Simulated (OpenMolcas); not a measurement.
# Multiconfigurational calculation for Ti³⁺

- system: Ti³⁺, among 6 point charges of −1 e at 2.03 Å, octahedron (Oh), whose field is part of the energies.
- method: state-averaged SS-CASPT2, IPEA shift 0.25, imaginary shift 0.1 hartree, closed shells 3s 3p correlated, active space 1 electron in the shell 3d, basis ANO-RCC-VTZP, DKH2 scalar Hamiltonian, spin-orbit coupling by RASSI with atomic mean-field integrals (OpenMolcas)

**Input**
```
&GATEWAY
Coord
1

Ti 0.0 0.0 0.0
Basis=ANO-RCC-VTZP
Group=XYZ
NoMove
AngMom=0.0 0.0 0.0
AMFI
XField
3 Angstrom 0
2.030000 0.000000 0.000000 -1.000000
0.000000 2.030000 0.000000 -1.000000
0.000000 0.000000 2.030000 -1.000000
&SEWARD
&RASSCF
FileOrb=start.orb
Symmetry=1
Spin=2
nActEl=1 0 0
Inactive=3 6
Ras2=5 0
CIRoot=5 5 1
SDav=5
CIMx=300
Iter=120 100
PrWF=0.3
OrbListing=Nothing
MaxOrb=0
>>> COPY $Project.JobIph JOB001
&RASSI
NrOfJobIphs=1 5
1 2 3 4 5
IphNames
JOB001
EJob
SpinOrbit
DIPRint=1.0
SOCoupling=1000.0
Subsets=2
Property=9
'ANGMOM' 1 'ANGMOM' 2 'ANGMOM' 3 'MLTPL  1' 1 'MLTPL  1' 2 'MLTPL  1' 3
'AMFI' 1 'AMFI' 2 'AMFI' 3
SOProperty=3
'ANGMOM' 1 'ANGMOM' 2 'ANGMOM' 3
>>> COPY JOB001 $Project.JobIph
&CASPT2
Multistate=5 1 2 3 4 5
NoMult
Frozen=2 3
IPEA=0.25
Imaginary=0.1
MaxIter=60
WThr=0.0 0.3 0.05
PrWF=0.5
NoMix
```

The file start.orb holds starting orbitals from an earlier step. A driver script formed the levels outside the program, from RASSI's spin-orbit matrix and the CASPT2 energies (for multi-state variants, the effective Hamiltonian), averaged over the components of each term or state. The log and the time are those of the CASPT2 step.

Hardware: 1 thread of Arm Neoverse V1, 24 GiB of memory available, shared host.

Launched with:
```bash
OMP_NUM_THREADS=1 MOLCAS_MEM=1689 MOLCAS_PROJECT=a pymolcas a.inp > a.log  # once for each step of the input, in one work folder
```

**Log (extracts)**
```
--- CASPT2 ---
Orbital specifications:
      -----------------------

      Symmetry species                           1   2
                                                ag  au
      Frozen orbitals                            2   3
      Inactive orbitals                          1   3
      Active orbitals                            5   0
      Secondary orbitals                        22  23
      Deleted orbitals                           0   0
      Number of basis functions                 30  29
Type of calculation                        SS-CASPT2
      Fock operator                              state-specific
      IPEA shift                                 0.25
      Real shift                                 0.00
      Imaginary shift                            0.10
      The input orbitals will be transformed to quasi-canonical
Reference energy:        -855.7821730840
      E2 (Non-variational):      -0.2690259702
      Shift correction:          -0.0000878592
      E2 (Variational):          -0.2691138294
      Total energy:            -856.0512869134
      Residual norm:              0.0000000394
      Reference weight:           0.95705
      Contributions to the CASPT2 correlation energy
      Active & Virtual Only:         -0.0000000001
      One Inactive Excited:          -0.0550019906
      Two Inactive Excited:          -0.2140239795
Reference energy:        -855.7821730840
      E2 (Non-variational):      -0.2695066207
      Shift correction:          -0.0000885453
      E2 (Variational):          -0.2695951660
      Total energy:            -856.0517682500
      Residual norm:              0.0000000407
      Reference weight:           0.95687
      Contributions to the CASPT2 correlation energy
      Active & Virtual Only:         -0.0000000001
      One Inactive Excited:          -0.0554870976
      Two Inactive Excited:          -0.2140195230
::    CASPT2 Root  1     Total energy:   -856.05128691
::    CASPT2 Root  2     Total energy:   -856.05176825
::    CASPT2 Root  3     Total energy:   -856.05128696
::    CASPT2 Root  4     Total energy:   -856.03532281
::    CASPT2 Root  5     Total energy:   -856.03539698
```

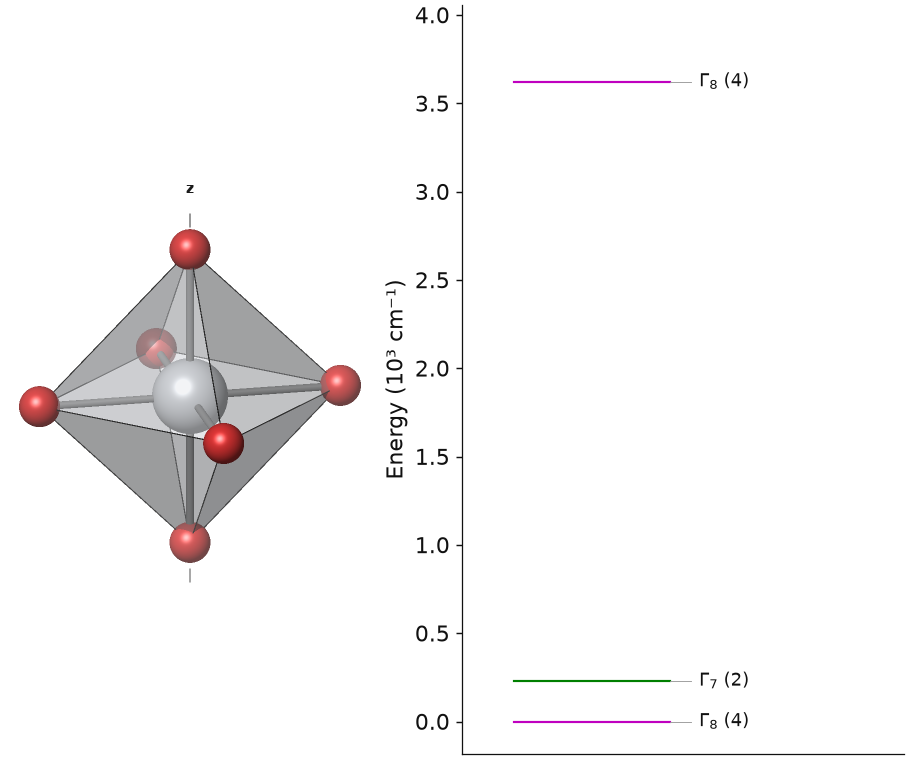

Figure 1. Ti³⁺ (3d) among 6 point charges of −1 e at 2.03 Å, arranged as: octahedron (Oh), with its levels. Labels give the representation in O, Td, D4 or D3 as the site allows (double group for half-integer spin) where it could be assigned and, in brackets, the degeneracy; spin-free states, where drawn, share the zero of the spin-orbit levels. The ground level is Γ₈, 4-fold degenerate, 100 % from states of spin multiplicity 2. The next level lies at 229 cm⁻¹ (Γ₇).

**Results in brief**

```tsv
quantity	value
outcome	converged
energy of the lowest spin-free term	−856.05145 hartree
energy of the lowest spin-orbit level	−856.05182 hartree
CASPT2 correlation energy	−0.2693 hartree
largest spread among components of a term	105.6 cm⁻¹
lowest reference weight	0.957
wall time	0.77 s
```

**Remarks**

The components of ²T2, which symmetry makes degenerate, are split by 106 cm⁻¹ in CASPT2. This is an artefact; the levels of such states rest on averages and are uncertain by about as much. To bear in mind: point charges lack covalency, field too small at true ligand charges.
